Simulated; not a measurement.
# Run report: B5N6 (charge −1), single-point calculation

The run: single-point calculation of B5N6, charge −1. Method and program: RHF/aug-cc-pVDZ.

The geometry comes from this level: B3LYP-D4/def2-SVPD.

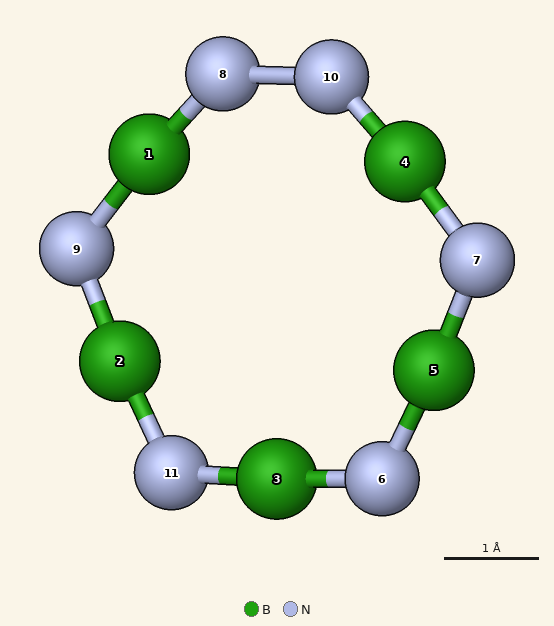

*The structure (ball-and-stick view, seen at a tilt; atoms are numbered from 1 in the order of the input).*

Bond lengths as drawn: B–N 1.28 to 1.38 Å and N–N 1.37 Å.

### Input file
```yaml
crystal:
  periodic: [false, false, false]
  atoms:
    - {symbol: B, position_ang: [-0.220159, -2.099276, -0.038888]}
    - {symbol: B, position_ang: [1.828218, -1.148277, -0.018022]}
    - {symbol: B, position_ang: [1.715739, 1.169732, 0.024271]}
    - {symbol: B, position_ang: [-2.035300, 0.561650, 0.006961]}
    - {symbol: B, position_ang: [-0.401578, 2.120821, 0.038241]}
    - {symbol: N, position_ang: [0.939673, 2.246150, 0.042712]}
    - {symbol: N, position_ang: [-1.695624, 1.900388, 0.032095]}
    - {symbol: N, position_ang: [-1.472457, -1.831639, -0.036062]}
    - {symbol: N, position_ang: [1.150406, -2.272229, -0.039746]}
    - {symbol: N, position_ang: [-2.243623, -0.701702, -0.016581]}
    - {symbol: N, position_ang: [2.434694, 0.054381, 0.005029]}
basis:
  gaussian: {orbitals: aug-cc-pVDZ}
total_charge: -1
hamiltonian: {xc: {name: HF}}
scf: {omitted_lower_state_checks: [starts]}
```

Run on 4 threads of Intel Xeon @ 2.50GHz, 180 GiB of memory available, shared host.

Run as:
```bash
dft run in.yaml --threads 4 --pin off --events-out ev --progress --plain --max-ram 4787MiB
```

### What the program printed
```
Functional definition: HF
  name "HF"
  cite "Fock, Z. Phys. 61, 126 (1930) doi:10.1007/BF01340294"
  parent pbe
  exchange = exact_x
  correlation = 0
these checks for a lower state are left out or cut short: starts
3120 factors; their error is unknown
mean field evaluation 1: about -12247.7095 eV, gradient 5.9e1 eV
mean field evaluation 2: about -12253.6202 eV, gradient 3.4e1 eV
mean field evaluation 4: about -12256.1045 eV, gradient 3.3e0 eV
mean field evaluation 8: about -12256.1370 eV, gradient 9.9e-2 eV
mean field -12256.34256430 eV, -450.4122815908 hartree, gradient 5.4e-5 eV, S^2 0.000000; 0 other end points of the search recorded, 0 dependent functions left out
reference -12256.34256430 eV, -450.4122815908 hartree; 34, 34 occupied and 219, 219 virtual orbitals, 3120 factors
Total energy: -12256.34256430 eV, -450.4122815908 hartree
Checks for a lower state left out: starts
```

### Key numbers

```json
{"quantity": "outcome", "value": "converged"}
{"quantity": "total energy", "value": "−12256.3426 eV"}
{"quantity": "SCF solution under orbital rotations", "value": "stable"}
{"quantity": "wall time", "value": "6.5 s (CPU time 23 s)"}
{"quantity": "peak memory", "value": "0.85 GiB"}
```
